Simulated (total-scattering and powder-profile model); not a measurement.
# A simulated diffractometer scan of NiS

Millerite (NiS) in the trigonal space group R3m; a = 9.619 Å and c = 3.150 Å. The scan is simulated, not measured: kinematic lines for Cu Kα₁ and Kα₂ radiation, an instrument's peak width, crystallites of 40 nm and a microstrain of 0.05 %, a background and counting noise; each point is the mean of four steps.

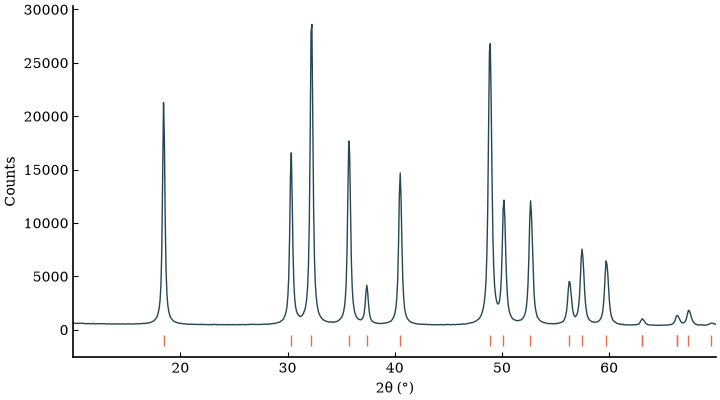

The ticks mark the lines that reach 0.4 % of the strongest; all 14 that reach 3 % of the strongest form maxima of their own. The highest peak, at 32.23°, is (300) with d = 2.777 Å. Kα₂ sets a second peak of half the height beside each line, 0.19° higher for (600) at 67.4°, where a line is 0.36° wide, so that the two merge.
